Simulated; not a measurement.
## IrB: one change and its effect

System: IrB (P-6m2, 2 atoms in the cell).
Method of run 1: DFT LDA, scalar-relativistic, plane waves, PAW, no spin polarisation.

The structure derives from a Materials Project entry. Text and figures count atoms from 1; the logs count them from 0 in places.

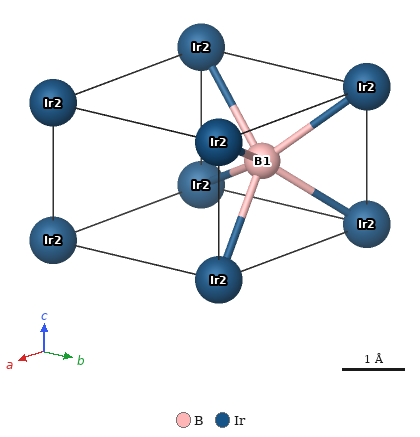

Fig. 1: The structure (ball-and-stick view of the cell of the calculation, seen at an oblique angle; atoms are numbered from 1 in the order of the input).

### Input, run 1
```yaml
crystal:
  lattice:
    - [2.9508448368, 0.0, 0.0]
    - [-1.4754224184, 2.5555065913, 0.0]
    - [0.0, 0.0, 2.6218831407]
  atoms:
    - { symbol: B, position: [0.3333333333, 0.6666666667, 0.5] }
    - { symbol: Ir, position: [0.0, 0.0, 0.0] }
basis:
  ecutwfc: 420
kpoints:
  mp_grid: { grid: [18, 18, 18] }
hamiltonian:
  xc: lda
scf:
  occupations: { method: gaussian, width: 0.15 }
output:
  forces: true
  stress: true
  eigenvalues: true
```

Hardware: 1 thread of an x86-64 CPU, shared host.

### Output, shortened to warnings, some set-up lines, iterations and results (run 1)
```
Basis set: ecut = 420 eV, 393 PW (Γ)
Symmetry: 12 space group operations
k-points: 370 of 5832 (time reversal used)
Initial density: superposition of atomic densities (neutral atoms: chi_scale 0, normalization atom), corrected by the library's trained network
[...]
SCF iter   1: F=—  HF=-11813.491995 eV  |F-HF|=—  |Δ(HF+E_count)|=         —  Δρ=1.04e-2  dr2=8.60e-3  ethr=1.77e-3  ⟨swp⟩=4.7  Hψ=24642  notcnv=0
SCF iter   2: F=—  HF=-11813.492197 eV  |F-HF|=—  |Δ(HF+E_count)|=   2.02e-4  Δρ=6.18e-3  dr2=4.05e-3  ethr=4.30e-5  ⟨swp⟩=1.0  Hψ=8143  notcnv=0
SCF iter   3: F=—  HF=-11813.491678 eV  |F-HF|=—  |Δ(HF+E_count)|=   5.19e-4  Δρ=4.96e-4  dr2=2.10e-5  ethr=2.02e-5  ⟨swp⟩=2.2  Hψ=7387  notcnv=0
SCF iter   4: F=—  HF=-11813.491676 eV  |F-HF|=—  |Δ(HF+E_count)|=   2.05e-6  Δρ=1.09e-4  dr2=2.57e-6  ethr=1.05e-7  ⟨swp⟩=2.2  Hψ=7844  notcnv=0
SCF iter   5: F=-11813.491675 eV  HF=-11813.491675 eV  |F-HF|=5.49e-9  |Δ(HF+E_count)|=   8.12e-7  Δρ=1.61e-5  dr2=2.18e-8  ethr=1.28e-8  ⟨swp⟩=2.1  Hψ=7283  notcnv=0
SCF iter   6: F=-11813.491675 eV  HF=-11813.491675 eV  |F-HF|=9.28e-11  |Δ(HF+E_count)|=   2.12e-9  Δρ=2.16e-6  dr2=3.84e-10  ethr=1.09e-10  ⟨swp⟩=2.0  Hψ=17936  notcnv=0
SCF 1 converged in 6 iterations: F = -11813.491675 eV  dr2 = 3.84e-10
SCF converged after 6 iterations
Free energy (F): -11813.491675 eV
Harris-Foulkes:  -11813.491675 eV  (|F-HF|=9.28e-11)
Internal energy: -11813.482923 eV  (E = F + TS)
E sigma→0 (E₀):  -11813.487299 eV
Entropy (-TS):   -0.008752 eV (-4.376 meV/atom)
Fermi energy:    22.507783 eV
--- Per-component energies (eV) ---
  E_band       = -105.022906
  E_kinetic    = 678.784465
  E_local      = -1309.415199  (includes V_loc(G=0)·N_el)
  E_nonlocal   = 92.431446
  E_hartree    = 508.461499
  E_xc         = -301.048209
  E_vxc        = -341.386719  (∫ρ·V_xc dr)
  E_paw        = -9026.612843  (= ΣΔE_a)
  E_vpaw       = -242.359823  (= ΣTr[D̂ρ^β])
  E_aug_tail   = 0.000025  (compensation charges beyond the density's cutoff)
  E_ewald      = -2456.541544
  E_core_change = 0.457436  (= ΣΔE_core)
  E_smearing   = -0.008752  (= −TS)
  E_closure    = -0.000000  (closes the sum)
  Σ components = -11813.491675   (vs F -11813.491675, Δ=0.00e0)
--- Forces (eV/Å), atoms counted from 1 ---
  atom   1  B      0.00000000    -0.00000000     0.00000000
  atom   2  Ir     0.00000000     0.00000000     0.00000000
  max |Σ_I F_I| component: 1.48e-16 eV/Å
--- Stress (GPa, compression-positive) ---
       19.756722      -0.000000       0.000000
       -0.000000      19.756722       0.000000
        0.000000       0.000000      29.635403
  P = ⅓ Tr σ = 23.0496 GPa (230.496 kbar)
```

The input of run 2 differs as follows (lines with − go, lines with + come):
```diff
-    - [0.0, 0.0, 2.6218831407]
+    - [0.0, 0.0, 2.70297231]
```

Predict how the results change.

With the same functional and potentials, run 2 lies 28.3 meV per atom lower. The pressure goes from 23.05 to 8.21 GPa. The volume per atom goes from 9.89 to 10.19 Å³. The number of SCF iterations is the same.

### Output, shortened to warnings, some set-up lines, iterations and results (run 2)
```
Basis set: ecut = 420 eV, 393 PW (Γ)
Symmetry: 12 space group operations
k-points: 370 of 5832 (time reversal used)
Initial density: superposition of atomic densities (neutral atoms: chi_scale 0, normalization atom), corrected by the library's trained network
[...]
SCF iter   1: F=—  HF=-11813.550518 eV  |F-HF|=—  |Δ(HF+E_count)|=         —  Δρ=1.12e-2  dr2=1.47e-2  ethr=1.77e-3  ⟨swp⟩=4.5  Hψ=24107  notcnv=0
SCF iter   2: F=—  HF=-11813.549815 eV  |F-HF|=—  |Δ(HF+E_count)|=   7.03e-4  Δρ=6.91e-3  dr2=7.31e-3  ethr=7.36e-5  ⟨swp⟩=1.0  Hψ=8140  notcnv=0
SCF iter   3: F=—  HF=-11813.548354 eV  |F-HF|=—  |Δ(HF+E_count)|=   1.46e-3  Δρ=6.48e-4  dr2=3.71e-5  ethr=3.65e-5  ⟨swp⟩=2.5  Hψ=7438  notcnv=0
SCF iter   4: F=—  HF=-11813.548352 eV  |F-HF|=—  |Δ(HF+E_count)|=   2.02e-6  Δρ=1.52e-4  dr2=4.63e-6  ethr=1.86e-7  ⟨swp⟩=2.4  Hψ=8358  notcnv=0
SCF iter   5: F=-11813.548350 eV  HF=-11813.548350 eV  |F-HF|=9.80e-9  |Δ(HF+E_count)|=   1.55e-6  Δρ=2.12e-5  dr2=4.13e-8  ethr=2.31e-8  ⟨swp⟩=2.4  Hψ=7688  notcnv=0
SCF iter   6: F=-11813.548350 eV  HF=-11813.548350 eV  |F-HF|=7.28e-12  |Δ(HF+E_count)|=   2.63e-9  Δρ=3.21e-6  dr2=7.45e-10  ethr=2.07e-10  ⟨swp⟩=2.5  Hψ=18408  notcnv=0
SCF 1 converged in 6 iterations: F = -11813.548350 eV  dr2 = 7.45e-10
SCF converged after 6 iterations
Free energy (F): -11813.548350 eV
Harris-Foulkes:  -11813.548350 eV  (|F-HF|=7.28e-12)
Internal energy: -11813.537319 eV  (E = F + TS)
E sigma→0 (E₀):  -11813.542835 eV
Entropy (-TS):   -0.011031 eV (-5.516 meV/atom)
Fermi energy:    21.788581 eV
--- Per-component energies (eV) ---
  E_band       = -118.318166
  E_kinetic    = 676.039257
  E_local      = -1338.792012  (includes V_loc(G=0)·N_el)
  E_nonlocal   = 92.081987
  E_hartree    = 517.271342
  E_xc         = -300.110538
  E_vxc        = -340.174345  (∫ρ·V_xc dr)
  E_paw        = -9026.322397  (= ΣΔE_a)
  E_vpaw       = -242.015414  (= ΣTr[D̂ρ^β])
  E_aug_tail   = 0.000025  (compensation charges beyond the density's cutoff)
  E_ewald      = -2434.162420
  E_core_change = 0.457436  (= ΣΔE_core)
  E_smearing   = -0.011031  (= −TS)
  E_closure    = -0.000000  (closes the sum)
  Σ components = -11813.548350   (vs F -11813.548350, Δ=0.00e0)
--- Forces (eV/Å), atoms counted from 1 ---
  atom   1  B      0.00000000     0.00000000     0.00000000
  atom   2  Ir     0.00000000     0.00000000     0.00000000
  max |Σ_I F_I| component: 7.86e-17 eV/Å
--- Stress (GPa, compression-positive) ---
       11.584805       0.000000       0.000000
        0.000000      11.584805       0.000000
        0.000000       0.000000       1.454213
  P = ⅓ Tr σ = 8.2079 GPa (82.079 kbar)
```

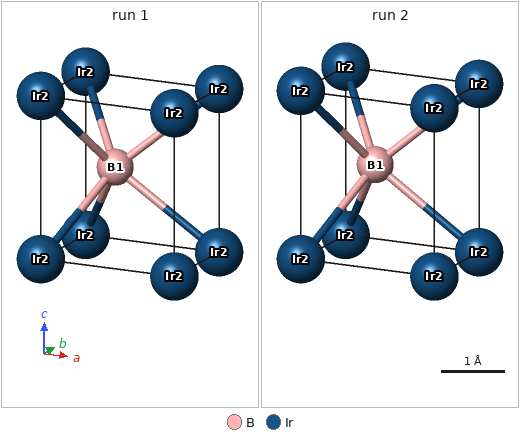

Fig. 2: The two input geometries at one scale (ball-and-stick view of the cell of the calculation, seen slightly off an axis). The atoms keep their places relative to the cell (all moves are under 0.005 Å). Cell: a = b stay at 2.951 Å, c 2.622 → 2.703 Å (+3.1 %). Volume +3.1 %. Among the contacts that change: B1–Ir2 2.150 → 2.175 Å.

### The two runs side by side

```csv
quantity,run 1,run 2
outcome,converged,converged
free energy per atom (eV),−5906.7458,−5906.7742
"energy per atom, smearing taken to zero (eV)",−5906.7436,−5906.7714
gap on the mesh (eV),0.00,0.00
pressure (GPa),23.05,8.21
volume per atom (Å³),9.89,10.19
largest force (eV/Å),0.000,0.000
SCF iterations,6,6
irreducible k-points,370,370
plane waves at Γ,393,393
wall time (shared host),6.5 s,6.3 s
```

For both runs: Spin–orbit coupling is left out, which matters for Ir. For run 1: The cell is under a pressure of 23 GPa at this level, so it is not at its equilibrium volume.
